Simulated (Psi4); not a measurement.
**OCS (carbonyl sulfide) at HF/def2-TZVP**

What is the vertical ionisation energy of OCS (carbonyl sulfide) at HF/def2-TZVP? 

The calculation is run with Psi4 1.11.

**Experimental background.**

NIST CCCBDB quotes, for the gas: dipole moment 0.71 D.

The runs below are set against these values where they give the same quantity.

## Step 1: The structure to begin with

OCS: 3 atoms, total charge 0, spin state singlet. SMILES: `O=C=S`. Geometry: relaxed at PBE0-D4/def2-TZVP.

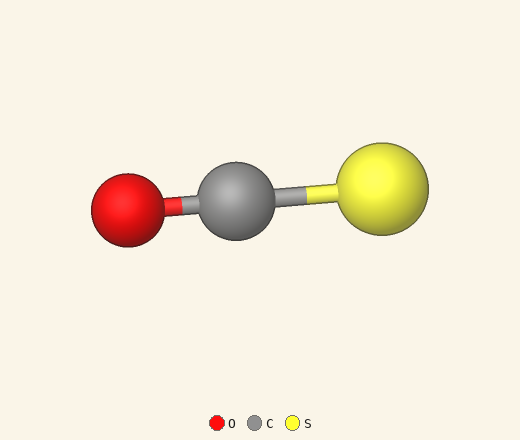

The structure, seen from a chosen angle (oxygen red, carbon grey, sulfur yellow).

## Step 2: The energy at HF/def2-TZVP

job.json

```json
{
 "schema_name": "qcschema_input",
 "schema_version": 1,
 "molecule": {
  "schema_name": "qcschema_molecule",
  "schema_version": 2,
  "symbols": ["O", "C", "S"],
  "geometry": [1.74230859, 1.29334746, 1.10010406, 0.18281211, 0.13568234, 0.11542447, -1.9251018, -1.42902979, -1.21552854],
  "molecular_charge": 0,
  "molecular_multiplicity": 1,
  "fix_symmetry": "c1",
  "fix_com": true,
  "fix_orientation": true
 },
 "driver": "energy",
 "model": {
  "method": "hf",
  "basis": "def2-TZVP"
 },
 "keywords": {
  "puream": true,
  "e_convergence": 1e-09,
  "d_convergence": 1e-08,
  "scf_type": "pk",
  "scf_properties": ["QUADRUPOLE", "MULLIKEN_CHARGES", "DIPOLE"]
 }
}
```

The run is started by

```sh
$ psi4 --qcschema job.json -n 1 --memory 2200MB
```

stdout:

```text
Psi4 1.11 release

   => Loading Basis Set <=

    Name: DEF2-TZVP
    Role: ORBITAL
    Keyword: BASIS

         ---------------------------------------------------------
                                   SCF
                              RHF Reference
                        1 Threads,   2098 MiB Core
         ---------------------------------------------------------

  ==> Geometry <==

    Molecular point group: c1
    Full point group: C_inf_v

    Geometry (in Bohr), charge = 0, multiplicity = 1:

       Center              X                  Y                   Z               Mass
    ------------   -----------------  -----------------  -----------------  -----------------
         O            1.742308590000     1.293347460000     1.100104060000    15.994914619570
         C            0.182812110000     0.135682340000     0.115424470000    12.000000000000
         S           -1.925101800000    -1.429029790000    -1.215528540000    31.972071174400

  Running in c1 symmetry.

  Rotational constants: A = ************  B =      0.18440  C =      0.18440 [cm^-1]
  Rotational constants: A = ************  B =   5528.06859  C =   5528.06859 [MHz]
  Nuclear repulsion =   79.654995880865272

  Charge       = 0
  Multiplicity = 1
  Electrons    = 30
  Nalpha       = 15
  Nbeta        = 15

  ==> Algorithm <==

  SCF Algorithm Type is PK.
  DIIS enabled.
  MOM disabled.
  Fractional occupation disabled.
  Guess Type is SAD.
  Energy threshold   = 1.00e-09
  Density threshold  = 1.00e-08
  Integral threshold = 1.00e-12

  ==> Primary Basis <==

  Basis Set: DEF2-TZVP
    Blend: DEF2-TZVP
    Number of shells: 35
    Number of basis functions: 99
    Number of Cartesian functions: 114
    Spherical Harmonics?: true
    Max angular momentum: 3

  ==> Integral Setup <==

  Using in-core PK algorithm.
   Calculation information:
      Number of atoms:                   3
      Number of AO shells:              35
      Number of primitives:             67
      Number of atomic orbitals:       114
      Number of basis functions:        99

      Integral cutoff                 1.00e-12
      Number of threads:                 1

  Performing in-core PK
  Using 24507450 doubles for integral storage.
  We computed 182165 shell quartets total.
  Whereas there are 198765 unique shell quartets.

  ==> DiskJK: Disk-Based J/K Matrices <==

    J tasked:                  Yes
    K tasked:                  Yes
    wK tasked:                  No
    Memory [MiB]:             1573
    Schwarz Cutoff:          1E-12

  Minimum eigenvalue in the overlap matrix is 7.4308669374E-04.
  Reciprocal condition number of the overlap matrix is 1.4179840030E-04.
    Using symmetric orthogonalization.

  ==> Pre-Iterations <==

  SCF Guess: Superposition of Atomic Densities via on-the-fly atomic UHF (no occupation information).

   -------------------------
    Irrep   Nso     Nmo
   -------------------------
     A         99      99
   -------------------------
    Total      99      99
   -------------------------

  ==> Iterations <==

                        Total Energy        Delta E     RMS |[F,P]|

   @RHF iter SAD:  -509.68850249858235   -5.09689e+02   0.00000e+00
   @RHF iter   1:  -510.27832269441990   -5.89820e-01   4.14174e-03 ADIIS/DIIS
   @RHF iter   2:  -510.30213200699257   -2.38093e-02   3.32382e-03 ADIIS/DIIS
   @RHF iter   3:  -510.33875409947035   -3.66221e-02   4.13695e-04 ADIIS/DIIS
   @RHF iter   4:  -510.33992995254420   -1.17585e-03   1.48692e-04 ADIIS/DIIS
   @RHF iter   5:  -510.34018094781658   -2.50995e-04   4.88500e-05 DIIS
   @RHF iter   6:  -510.34021335010078   -3.24023e-05   2.51808e-05 DIIS
   @RHF iter   7:  -510.34022013176678   -6.78167e-06   4.18697e-06 DIIS
   @RHF iter   8:  -510.34022026672403   -1.34957e-07   8.36637e-07 DIIS
   @RHF iter   9:  -510.34022027237330   -5.64927e-09   2.03971e-07 DIIS
   @RHF iter  10:  -510.34022027274159   -3.68289e-10   3.60599e-08 DIIS
   @RHF iter  11:  -510.34022027275199   -1.04023e-11   5.97027e-09 DIIS
  Energy and wave function converged.

  ==> Post-Iterations <==

    Orbital Energies [Eh]
    ---------------------

    Doubly Occupied:

       1A    -91.986867     2A    -20.655641     3A    -11.433150
       4A     -8.993373     5A     -6.675256     6A     -6.672559
       7A     -6.672559     8A     -1.508711     9A     -1.091073
      10A     -0.778865    11A     -0.661656    12A     -0.661656
      13A     -0.636829    14A     -0.420120    15A     -0.420120

    Virtual:

      16A      0.114252    17A      0.114252    18A      0.155410
      19A      0.214560    20A      0.253980    21A      0.318243
      22A      0.318243    23A      0.436272    24A      0.436440
      25A      0.436440    26A      0.495752    27A      0.495752
      28A      0.540223    29A      0.652726    30A      0.652726
      31A      0.709039    32A      0.709039    33A      0.715290
      34A      0.840458    35A      0.840458    36A      0.900396
      37A      0.993338    38A      1.139430    39A      1.322557
      40A      1.322557    41A      1.428133    42A      1.597285
      43A      1.648103    44A      1.648103    45A      1.720359
      46A      1.720359    47A      1.758339    48A      1.758339
      49A      1.776777    50A      1.776777    51A      1.821581
      52A      1.915000    53A      1.915000    54A      2.057558
      55A      2.057558    56A      2.074847    57A      2.074847
      58A      2.092271    59A      2.260904    60A      2.260904
      61A      2.572508    62A      2.572508    63A      2.592485
      64A      2.619622    65A      2.877552    66A      2.877552
      67A      2.980961    68A      3.182423    69A      3.182423
      70A      3.236544    71A      3.236544    72A      3.284117
      73A      3.284117    74A      3.381226    75A      3.562358
      76A      3.562358    77A      3.712710    78A      4.142297
      79A      4.142297    80A      4.282857    81A      5.147512
      82A      5.529255    83A      5.529255    84A      5.934378
      85A      5.934378    86A      6.757127    87A      6.757127
      88A      6.825807    89A      6.825807    90A      6.980023
      91A      7.227430    92A      7.227430    93A      7.597638
      94A      9.565048    95A      9.565048    96A     10.067942
      97A     21.309249    98A     23.721577    99A     45.345044

    Final Occupation by Irrep:
              A
    DOCC [    15 ]
    NA   [    15 ]
    NB   [    15 ]

  @RHF Final Energy:  -510.34022027275199

   => Energetics <=

    Nuclear Repulsion Energy =             79.6549958808652718
    One-Electron Energy =                -861.4535677974220107
    Two-Electron Energy =                 271.4583516438047468
    Total Energy =                       -510.3402202727519921

Computation Completed

Properties will be evaluated at   0.000000,   0.000000,   0.000000 [a0]

Properties computed using the SCF density matrix

 Multipole Moments:

 ------------------------------------------------------------------------------------
     Multipole            Electronic (a.u.)      Nuclear  (a.u.)        Total (a.u.)
 ------------------------------------------------------------------------------------

 L = 1.  Multiply by 2.5417464519 to convert [e a0] to [Debye]
 Dipole X            :         15.5617810          -15.7662874           -0.2045064
 Dipole Y            :         11.5517870          -11.7036029           -0.1518159
 Dipole Z            :          9.8259501           -9.9550773           -0.1291273
 Magnitude           :                                                    0.2855605

 L = 2.  Multiply by 1.3450342976 to convert [e a0^2] to [Debye ang]
 Quadrupole XX       :       -101.6858327           83.7819064          -17.9039262
 Quadrupole XY       :        -62.4869119           62.1925545           -0.2943574
 Quadrupole XZ       :        -53.1509847           52.9006309           -0.2503538
 Quadrupole YY       :        -63.8924110           46.1664577          -17.7259533
 Quadrupole YZ       :        -39.4547844           39.2689246           -0.1858598
 Quadrupole ZZ       :        -51.0674238           33.4019225          -17.6655013
 Traceless XX        :        -29.4706102           29.3318109           -0.1387993
 Traceless YY        :          8.3228115           -8.2836379            0.0391736
 Traceless ZZ        :         21.1477987          -21.0481730            0.0996257

 ------------------------------------------------------------------------------------
  Mulliken Charges: (a.u.)
   Center  Symbol    Alpha    Beta     Spin     Total
       1     O     4.13059  4.13059  0.00000 -0.26118
       2     C     2.81863  2.81863  0.00000  0.36273
       3     S     8.05078  8.05078  0.00000 -0.10155

   Total alpha = 15.00000, Total beta = 15.00000, Total charge =  0.00000

	total time  =          2 seconds =       0.03 minutes

    Psi4 run time: 0:00:02.33
```

The result, in JSON:

```text
{
 "driver": "energy",
 "model": {
  "method": "hf",
  "basis": "def2-TZVP"
 },
 "success": true,
 "return_result": -510.340220272752,
 "properties": {
  "calcinfo_nbasis": 99,
  "calcinfo_nmo": 99,
  "calcinfo_nalpha": 15,
  "calcinfo_nbeta": 15,
  "calcinfo_natom": 3,
  "nuclear_repulsion_energy": 79.65499588086527,
  "return_energy": -510.340220272752,
  "scf_one_electron_energy": -861.453567797422,
  "scf_two_electron_energy": 271.45835164380475,
  "scf_dipole_moment": [-0.2045064196773243, -0.15181591647434267, -0.12912726697340204],
  "scf_total_energy": -510.340220272752,
  "scf_iterations": 11
 }
}
```

Wall time 3.3 s (1 thread of Intel Xeon 6975P-C (Granite Rapids), shared host); peak memory 0.38 GiB.

(Part 1 of 2 ends here.)
